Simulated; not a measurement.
# Single-point calculation of In$_{23}$As$_{24}$ (part 1 of 2)

System: In$_{23}$As$_{24}$ (defect cell, 47 atoms in the cell).
Method: DFT PBE, scalar-relativistic, plane waves, PAW, spin-polarised.

The structure derives from a Materials Project entry.

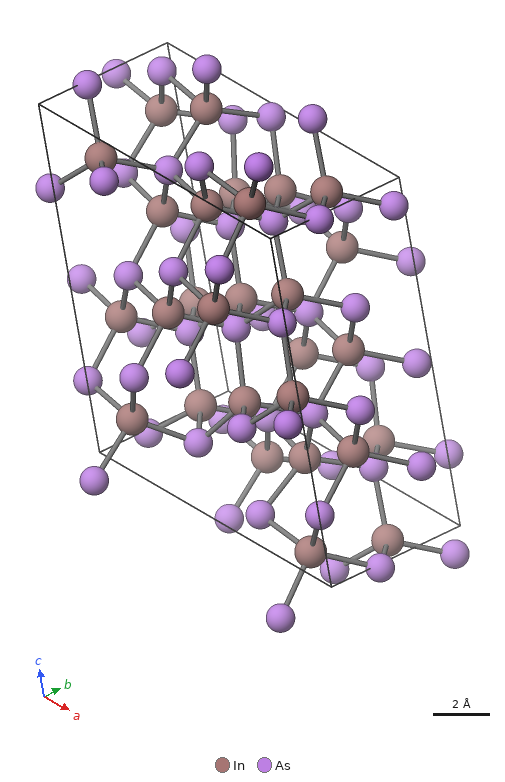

**Figure 1.** The structure as given in the input (ball-and-stick view of the cell of the calculation, seen slightly off an axis; bonded neighbours outside the cell are drawn too). An atom can appear more than once, as a periodic image. Near neighbours in the periodic cell (some may lie outside the picture): In has 4 As at 2.64 to 2.70 Å; As has 3 In at 2.67 to 2.70 Å; As has 4 In at 2.64 to 2.70 Å.

**Summary**

- outcome: converged
- electrons treated: 659
- free energy: −245305.8272 eV
- Fermi energy: 7.187 eV
- gap on the k-point mesh: none (metallic)
- net moment of the cell: 0.01 μB
- integrated absolute moment: 0.01 μB
- largest force (length of the vector): 0.020 eV/Å
- hardware: 8 threads of Arm Neoverse V2, 24 GiB of memory available, shared host
- wall time: 1.7 min (CPU time 13 min)
- peak memory: 3.1 GiB

**Notes**

Warnings of the run: the state was not tested for a lower one. The k-point mesh is coarse for a cell of this size, so the results may not be converged.

**The input**
```yaml
crystal:
  lattice:
    - [-6.4671, 3.733782, 7.088786]
    - [6.4671, -3.733782, 7.088786]
    - [6.4671, 11.201345, -7.088785]
  atoms:
    - { symbol: In, position: [0.9186072885, 0.583249013, -9.35268e-05] }
    - { symbol: In, position: [0.7383583656, 0.91282232, 0.1567917146] }
    - { symbol: In, position: [0.254366344, 0.4032978652, 0.1617363291] }
    - { symbol: In, position: [0.0833720782, 0.7483883668, 0.3289795886] }
    - { symbol: In, position: [0.5751980149, 0.2440230796, 0.3233263686] }
    - { symbol: In, position: [0.4184871529, 0.5824448597, 0.4991345978] }
    - { symbol: In, position: [0.9192434461, 0.0831749966, 0.5006139428] }
    - { symbol: In, position: [0.7544246168, 0.4193931078, 0.6709147198] }
    - { symbol: In, position: [0.2518007939, 0.9205531283, 0.6764489494] }
    - { symbol: In, position: [0.0924630359, 0.2414185064, 0.83803703] }
    - { symbol: In, position: [0.581494954, 0.7559396924, 0.8430395324] }
    - { symbol: In, position: [0.8161450747, 0.1703218535, -7.72849e-05] }
    - { symbol: In, position: [0.3441964133, 0.6822132838, -9.83596e-05] }
    - { symbol: In, position: [0.1770452725, 0.0116173214, 0.1619105036] }
    - { symbol: In, position: [0.6572506868, 0.4828838182, 0.1541920627] }
    - { symbol: In, position: [0.4989069295, 0.8331117007, 0.3306432235] }
    - { symbol: In, position: [-0.0038457841, 0.3317976956, 0.3296767721] }
    - { symbol: In, position: [0.833880107, 0.6681099468, 0.4996299011] }
    - { symbol: In, position: [0.3342369156, 0.1683734989, 0.5001575705] }
    - { symbol: In, position: [0.1681850643, 0.5023665947, 0.669178543] }
    - { symbol: In, position: [0.6664164361, 0.0020711603, 0.6701508864] }
    - { symbol: In, position: [0.5029271387, 0.3286267695, 0.8456171191] }
    - { symbol: In, position: [0.0150273386, 0.849656771, 0.8378808306] }
    - { symbol: As, position: [0.5660891764, 0.2287285723, -0.0001690953], spin: 0.2 }
    - { symbol: As, position: [0.1051422829, 0.7690333468, -0.0001232954] }
    - { symbol: As, position: [0.9385418214, 0.0984966533, 0.1646185649] }
    - { symbol: As, position: [0.4347767575, 0.6013950383, 0.161960194] }
    - { symbol: As, position: [0.2688175044, 0.9395809316, 0.3286712978] }
    - { symbol: As, position: [0.767519777, 0.4359664421, 0.3310313024] }
    - { symbol: As, position: [0.6046138993, 0.7725340906, 0.5000641472] }
    - { symbol: As, position: [0.1045204209, 0.2723524671, 0.4997544296] }
    - { symbol: As, position: [0.9401039042, 0.610863372, 0.6711430706] }
    - { symbol: As, position: [0.4364372806, 0.1048595692, 0.66882851] }
    - { symbol: As, position: [0.2726673316, 0.4393214428, 0.837874626] }
    - { symbol: As, position: [0.773773768, 0.9338139746, 0.8352290991] }
    - { symbol: As, position: [0.0157867823, 0.3500243629, -8.40513e-05] }
    - { symbol: As, position: [0.5044124905, 0.8976946608, -9.48067e-05], spin: 0.2 }
    - { symbol: As, position: [0.366456711, 0.1721136407, 0.1389737977], spin: 0.2 }
    - { symbol: As, position: [0.8450347621, 0.6837770598, 0.1636441783] }
    - { symbol: As, position: [0.6886935347, 0.0207168803, 0.3319060497] }
    - { symbol: As, position: [0.1878801145, 0.5168537822, 0.3288176706] }
    - { symbol: As, position: [0.0255686052, 0.8545750036, 0.501728136] }
    - { symbol: As, position: [0.5238707251, 0.3528016318, 0.498125733] }
    - { symbol: As, position: [0.3567385944, 0.6886832782, 0.6679049729] }
    - { symbol: As, position: [0.8589428395, 0.1879125626, 0.670928701] }
    - { symbol: As, position: [0.6813016256, 0.5200447033, 0.8361984021] }
    - { symbol: As, position: [0.2275205586, 0.0330923782, 0.8608124247], spin: 0.2 }
magnetization:
  spin_polarized: true
basis:
  ecutwfc: 420
  fft_grid_basis: typed
kpoints:
  mp_grid: { grid: [1, 1, 1] }
hamiltonian:
  xc: pbe
  pseudopotentials: { kind: paw }
scf:
  occupations: { method: gaussian, width: 0.05 }
output:
  forces: true
  stress: false
  eigenvalues: true
  bader: true
  write_density: true
  volumetric_format: npy
  populations: true
```

Command:
```bash
dft run input.yaml --threads 8 --pin off --max-ram 16384MiB --backend cpu --events-out ev --progress --plain --runs-dir out
```

**The program's output**
```
Engine: dft, aarch64-unknown-linux-gnu
Pseudopotentials: kind: paw
Pseudopotential: In, paw, valence charge 13, recommended cutoff 420 eV (normal), In.paw
Pseudopotential: As, paw, valence charge 15, recommended cutoff 420 eV (normal), As.paw
Functional definition: PBE
  parameter kappa = 0.804
  parameter beta = 0.06672455060314922
  exchange = pbe_x(kappa = kappa, mu = beta*pi^2/3)
  correlation = pbe_c(beta = beta)
Crystal: 47 atoms, lattice volume = 1369.369 Å³
Basis set: ecut = 420 eV, 26801 PW (Γ), exchange–correlation on 144×144×200 points (8 copies of the dense FFT grid, shifted against one another)
Bands: 396, of which v1, the nominal top of the filled ones, is band 330 counted from 1 (329 counted from 0)
Symmetry: 1 space group operations
Space group: P1 (ITA 1), of the structure as read, at distance tolerance 1.1e-4 Å
Magnetic group: BNS 1.1 (UNI 1), of the structure as read, at distance tolerance 1.1e-4 Å
k-points: 1
Non-local potential: In, projectors of the file, l = 0: 2, l = 1: 2, l = 2: 2, l = 3: 2
Non-local potential: As, projectors of the file, l = 0: 2, l = 1: 2, l = 2: 3, l = 3: 1
PAW form: soft (Blöchl's): semilocal exchange-correlation on the pseudo side does not see the compensation charge
PAW one-centre angular grid: In, 590 points (default); XC on 64 Gauss nodes
PAW one-centre angular grid: As, 590 points (default); XC on 64 Gauss nodes
Initial density: superposition of atomic densities (chi_scale 0.1, normalization cell)
Starting moments: Σ|m| = 0.8 μB on 4 of 47 sites
Initial wavefunctions: pseudopotential atomic-orbital guess
Functional: x = pbe(κ = 0.804, μ = 0.2195149727645171), c = pbe(β = 0.06672455060314922)
iter 1 solved again at ethr=2.85e-3 eV; its pass at ethr=3.10e-3 eV (dr2=1.88e1 eV) is discarded
SCF iter   1: F=—  HF=-245310.401392 eV  |F-HF|=—  |Δ(HF+E_count)|=         —  Δρ=1.49e-2 (↑1.49e-2 ↓1.49e-2)  dr2=1.88e1  dr2_m=1.95e-1  M=0.323 μB ∫|m|=0.337 μB  β_m=0.30  ethr=2.85e-3  ⟨swp⟩=2.0  Hψ=4026  notcnv=0
preconditioner: auto → Resta (q_TF=auto, 2.415 Å⁻¹)  ε∞=3.5  [insulator: Δε(μ)=0.125 eV  Ē_g=13.119 eV  σ=0.050 eV  W_gap=0.69  n_scr=316 (ndim 8)  ℏωp=20.5 eV  f_vac=0.029  D(μ)=40.19/eV (n_scr^D=300)  ε∞_Penn≈3.5]
spin=Collinear: Resta preconditioning applied to the charge; magnetization (m = ρ↑ − ρ↓) channel mixes plain (no charge-response kernel on spin).
SCF iter   2: F=—  HF=-245307.256180 eV  |F-HF|=—  |Δ(HF+E_count)|=    3.15e0  Δρ=1.04e-2 (↑1.04e-2 ↓1.04e-2)  dr2=7.56e0  dr2_m=9.76e-2  M=0.174 μB ∫|m|=0.214 μB  β_m=0.30  ethr=2.85e-3  ⟨swp⟩=5.0  Hψ=930  notcnv=0
preconditioner: auto → Kerker (q_TF=auto, 2.415 Å⁻¹)  [metal: Δε(μ)=0.013 eV  Ē_g=13.310 eV  σ=0.050 eV  W_gap=0.15  n_scr=316 (ndim 8)  ℏωp=20.5 eV  f_vac=0.036  D(μ)=25.50/eV (n_scr^D=134)]
spin=Collinear: Kerker preconditioning applied to the charge; magnetization (m = ρ↑ − ρ↓) channel mixes plain (no charge-response kernel on spin).
SCF iter   3: F=—  HF=-245305.815601 eV  |F-HF|=—  |Δ(HF+E_count)|=    1.44e0  Δρ=4.61e-3 (↑4.61e-3 ↓4.55e-3)  dr2=8.97e-1  dr2_m=4.84e-2  M=0.150 μB ∫|m|=0.195 μB  β_m=0.30  ethr=1.15e-3  ⟨swp⟩=3.0  Hψ=1096  notcnv=0  defer=116
SCF iter   4: F=—  HF=-245305.807645 eV  |F-HF|=—  |Δ(HF+E_count)|=   7.96e-3  Δρ=1.87e-3 (↑1.85e-3 ↓1.87e-3)  dr2=1.87e-1  dr2_m=2.40e-2  M=0.144 μB ∫|m|=0.183 μB  β_m=0.30  ethr=1.36e-4  ⟨swp⟩=2.0  Hψ=1336  notcnv=0  defer=116
SCF iter   5: F=—  HF=-245305.801720 eV  |F-HF|=—  |Δ(HF+E_count)|=   5.93e-3  Δρ=1.37e-3 (↑1.37e-3 ↓1.37e-3)  dr2=7.40e-2  dr2_m=1.19e-2  M=0.142 μB ∫|m|=0.176 μB  β_m=0.30  ethr=2.84e-5  ⟨swp⟩=2.0  Hψ=818  notcnv=0  defer=116
SCF iter   6: F=—  HF=-245305.830302 eV  |F-HF|=—  |Δ(HF+E_count)|=   2.86e-2  Δρ=8.77e-4 (↑8.77e-4 ↓8.17e-4)  dr2=1.27e-2  dr2_m=5.90e-3  M=0.139 μB ∫|m|=0.170 μB  β_m=0.30  ethr=1.12e-5  ⟨swp⟩=2.0  Hψ=1352  notcnv=0  defer=116
SCF iter   7: F=—  HF=-245305.822674 eV  |F-HF|=—  |Δ(HF+E_count)|=   7.63e-3  Δρ=5.81e-4 (↑5.70e-4 ↓5.81e-4)  dr2=6.06e-3  dr2_m=2.94e-3  M=0.138 μB ∫|m|=0.166 μB  β_m=0.30  ethr=1.93e-6  ⟨swp⟩=2.0  Hψ=1336  notcnv=0  defer=116
Mixer restart at iter 7: flushing history
spin-set hold released at iteration 7 (site moments contracting): the magnetisation degrees of freedom join the quasi-Newton model from the next iteration; the mixer history was flushed
SCF iter   8: F=—  HF=-245305.822922 eV  |F-HF|=—  |Δ(HF+E_count)|=   2.48e-4  Δρ=4.27e-4 (↑4.05e-4 ↓4.27e-4)  dr2=4.40e-3  dr2_m=1.46e-3  M=0.137 μB ∫|m|=0.163 μB  β_m=0.60  ethr=9.19e-7  ⟨swp⟩=2.0  Hψ=769  notcnv=0  defer=116
SCF iter   9: F=—  HF=-245305.825327 eV  |F-HF|=—  |Δ(HF+E_count)|=   2.40e-3  Δρ=9.84e-5 (↑9.08e-5 ↓9.84e-5)  dr2=1.27e-3  dr2_m=1.86e-5  M=0.133 μB ∫|m|=0.154 μB  β_m=0.64  ethr=6.68e-7  ⟨swp⟩=2.5  Hψ=1050  notcnv=0  defer=116
SCF iter  10: F=—  HF=-245305.826117 eV  |F-HF|=—  |Δ(HF+E_count)|=   7.90e-4  Δρ=5.39e-5 (↑5.39e-5 ↓5.18e-5)  dr2=6.44e-4  dr2_m=3.17e-6  M=0.131 μB ∫|m|=0.150 μB  β_m=0.82  ethr=1.93e-7  ⟨swp⟩=2.0  Hψ=818  notcnv=0  defer=116
SCF iter  11: F=—  HF=-245305.826637 eV  |F-HF|=—  |Δ(HF+E_count)|=   5.21e-4  Δρ=1.89e-5 (↑1.80e-5 ↓1.89e-5)  dr2=9.58e-5  dr2_m=2.51e-7  M=0.127 μB ∫|m|=0.144 μB  β_m=0.86  ethr=9.78e-8  ⟨swp⟩=2.0  Hψ=866  notcnv=0  defer=116
SCF iter  12: F=—  HF=-245305.827158 eV  |F-HF|=—  |Δ(HF+E_count)|=   5.21e-4  Δρ=9.08e-6 (↑9.08e-6 ↓8.54e-6)  dr2=1.71e-5  dr2_m=1.81e-7  M=0.123 μB ∫|m|=0.140 μB  β_m=0.86  ethr=1.45e-8  ⟨swp⟩=2.0  Hψ=1420  notcnv=0  defer=116
SCF iter  13: F=—  HF=-245305.827158 eV  |F-HF|=—  |Δ(HF+E_count)|=   3.45e-7  Δρ=4.79e-6 (↑4.79e-6 ↓4.53e-6)  dr2=4.62e-6  dr2_m=8.87e-8  M=0.120 μB ∫|m|=0.137 μB  β_m=0.79  ethr=2.60e-9  ⟨swp⟩=2.0  Hψ=1336  notcnv=0  defer=116
SCF iter  14: F=—  HF=-245305.827159 eV  |F-HF|=—  |Δ(HF+E_count)|=   1.08e-6  Δρ=3.46e-6 (↑3.46e-6 ↓3.20e-6)  dr2=2.07e-6  dr2_m=7.68e-8  M=0.118 μB ∫|m|=0.134 μB  β_m=0.90  ethr=7.00e-10  ⟨swp⟩=2.0  Hψ=1336  notcnv=0  defer=116
SCF iter  15: F=—  HF=-245305.827161 eV  |F-HF|=—  |Δ(HF+E_count)|=   1.46e-6  Δρ=2.57e-6 (↑2.57e-6 ↓2.31e-6)  dr2=1.29e-7  dr2_m=6.55e-8  M=0.112 μB ∫|m|=0.128 μB  β_m=0.95  ethr=3.14e-10  ⟨swp⟩=2.0  Hψ=1014  notcnv=0  defer=116
SCF iter  16: F=—  HF=-245305.827161 eV  |F-HF|=—  |Δ(HF+E_count)|=   4.44e-7  Δρ=2.23e-6 (↑2.19e-6 ↓2.23e-6)  dr2=2.15e-8  dr2_m=5.88e-8  M=0.108 μB ∫|m|=0.123 μB  β_m=0.97  ethr=1.52e-11  ⟨swp⟩=12.0  Hψ=4170  notcnv=0
SCF iter  17: F=—  HF=-245305.827161 eV  |F-HF|=—  |Δ(HF+E_count)|=   1.72e-7  Δρ=2.14e-6 (↑2.13e-6 ↓2.14e-6)  dr2=9.12e-9  dr2_m=5.65e-8  M=0.107 μB ∫|m|=0.122 μB  β_m=0.99  ethr=3.26e-12  ⟨swp⟩=3.0  Hψ=2120  notcnv=0
SCF iter  18: F=—  HF=-245305.827161 eV  |F-HF|=—  |Δ(HF+E_count)|=   2.66e-7  Δρ=2.06e-6 (↑2.06e-6 ↓2.05e-6)  dr2=2.40e-9  dr2_m=5.28e-8  M=0.104 μB ∫|m|=0.119 μB  β_m=0.99  ethr=1.38e-12  ⟨swp⟩=3.0  Hψ=2120  notcnv=0
SCF iter  19: F=—  HF=-245305.827162 eV  |F-HF|=—  |Δ(HF+E_count)|=   4.62e-7  Δρ=1.95e-6 (↑1.95e-6 ↓1.95e-6)  dr2=1.74e-9  dr2_m=4.75e-8  M=0.100 μB ∫|m|=0.113 μB  β_m=1.00  ethr=1.00e-12  ⟨swp⟩=4.5  Hψ=2412  notcnv=0
SCF iter  20: F=—  HF=-245305.827163 eV  |F-HF|=—  |Δ(HF+E_count)|=   9.40e-7  Δρ=1.71e-6 (↑1.71e-6 ↓1.71e-6)  dr2=3.64e-9  dr2_m=3.63e-8  M=0.089 μB ∫|m|=0.102 μB  β_m=1.00  ethr=1.00e-12  ⟨swp⟩=5.0  Hψ=2694  notcnv=0
SCF iter  21: F=—  HF=-245305.827164 eV  |F-HF|=—  |Δ(HF+E_count)|=   1.43e-6  Δρ=1.32e-6 (↑1.32e-6 ↓1.27e-6)  dr2=6.31e-9  dr2_m=2.06e-8  M=0.070 μB ∫|m|=0.080 μB  β_m=1.00  ethr=1.00e-12  ⟨swp⟩=5.0  Hψ=2983  notcnv=0
SCF iter  22: F=—  HF=-245305.827166 eV  |F-HF|=—  |Δ(HF+E_count)|=   1.26e-6  Δρ=8.62e-7 (↑8.62e-7 ↓8.04e-7)  dr2=7.51e-9  dr2_m=8.20e-9  M=0.046 μB ∫|m|=0.052 μB  β_m=1.00  ethr=1.00e-12  ⟨swp⟩=7.0  Hψ=3009  notcnv=0
SCF iter  23: F=-245305.827166 eV  HF=-245305.827166 eV  |F-HF|=4.13e-9  |Δ(HF+E_count)|=   8.61e-7  Δρ=3.16e-7 (↑3.16e-7 ↓2.32e-7)  dr2=9.89e-9  dr2_m=4.16e-10  M=0.010 μB ∫|m|=0.011 μB  ethr=1.00e-12  ⟨swp⟩=7.0  Hψ=3388  notcnv=0
SCF 1 converged in 23 iterations: F = -245305.827166 eV  dr2 = 9.89e-9
  greatest PAW one-centre occupation: 0.999 electrons in one spin orbital (limit 2), on the As atom at site 23 (counted from 0), in its partial waves of l = 2
```

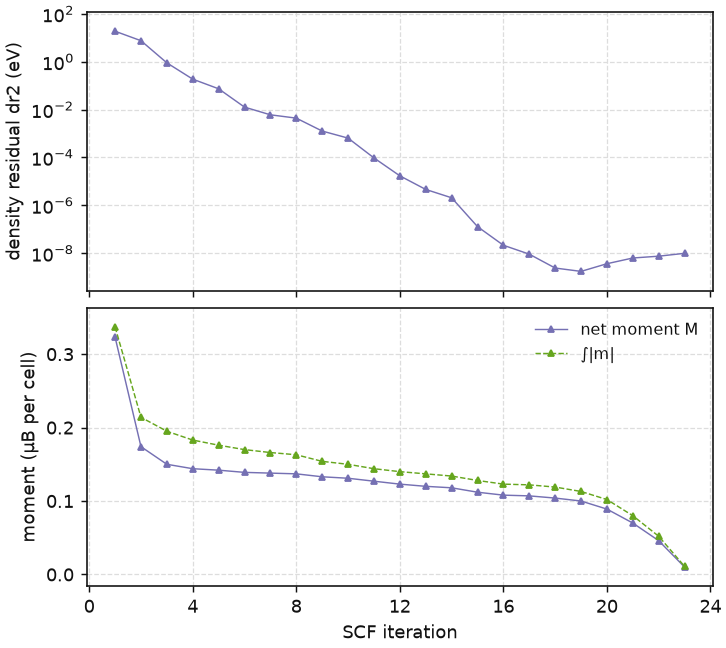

**Figure 2.** Convergence of the self-consistent field: density residual dr2 and magnetic moment against the SCF iteration. The residual comes down, with one marked jump up, by a factor of about 2, at step 20. The net moment goes from 0.3 to 0.0 μB per cell, and ∫|m| falls to zero.

```
SCF converged after 23 iterations
Magnetization: 0.0100 μB (329.5050 up, 329.4950 down)
Absolute magnetization: 0.0113 μB (∫|ρ↑−ρ↓|, with the PAW one-centre terms)
Spin contamination: 0.0000 ħ² per cell (⟨S²⟩ above its minimum at these occupations)
Per-site moments (μB) at R_I (Å): [(6.559692101808966e-5, 1.088797481048805), (3.813658815061706e-5, 1.101623422061872), (4.20271980506417e-5, 1.1010074078911354), (3.424361350683589e-5, 1.0996016358980032), (3.751149112299179e-5, 1.094666073306921), (3.2700314549297615e-5, 1.093140009164678), (3.2679028134246374e-5, 1.0929806939455353), (3.4337291978752184e-5, 1.0995843574456665), (3.752686720891482e-5, 1.0946733293556303), (4.201751840408179e-5, 1.1011230246839048), (3.8128916035965734e-5, 1.1015895387604506), (4.759021223493977e-5, 1.1029934202585643), (5.224600131637939e-5, 1.098059922712152), (4.247680175440864e-5, 1.0993053786312876), (3.967175457881504e-5, 1.1007803798830127), (1.945875601526095e-5, 1.0961034567286783), (1.9417136592037374e-5, 1.0892014278340953), (1.6620620895013738e-5, 1.0912175194836902), (1.6651262784352706e-5, 1.0912890309531136), (1.947192933043407e-5, 1.0960650078171372), (1.9432946766164175e-5, 1.089144598522638), (3.9683212776041394e-5, 1.100764802639715), (4.275131651624417e-5, 1.099515109361685), (0.0008435080347323384, 1.1029934202585643), (0.00028226263419089785, 1.088797481048805), (0.00018178037232264435, 1.0972024279559922), (0.00017262270224529099, 1.1007803798830127), (9.58609457068758e-5, 1.0961034567286783), (0.00011773334813839128, 1.0892014278340953), (8.462560632574808e-5, 1.0912175194836902), (8.46250711346967e-5, 1.0912890309531136), (9.594887887084727e-5, 1.0960650078171372), (0.00011769096505681265, 1.089144598522638), (0.00017265712797183885, 1.100764802639715), (0.0001821060372323013, 1.0972959632228503), (0.00042786397495644534, 1.0927611557198837), (0.00024381830401219004, 1.1079467170157895), (0.00023741204587956214, 1.1006997926740996), (0.0003873712997575579, 1.1003460306667678), (0.0001741678022016184, 1.094666073306921), (0.00015140130557560487, 1.0996016358980032), (0.00015246395255633566, 1.0929806939455353), (0.00015255632580257798, 1.093140009164678), (0.00017433675653317097, 1.0946733293556303), (0.00015132378392993553, 1.0995843574456665), (0.0003871917004986354, 1.1002426706396244), (0.00023816103879629365, 1.1011230246839048)]
Free energy (F): -245305.827166 eV
Harris-Foulkes:  -245305.827166 eV  (|F-HF|=4.13e-9)
Internal energy: -245305.798649 eV  (E = F + TS)
E sigma→0 (E₀):  -245305.812908 eV
Entropy (-TS):   -0.028517 eV (-0.607 meV/atom)
Fermi energy:    7.187311 eV
```
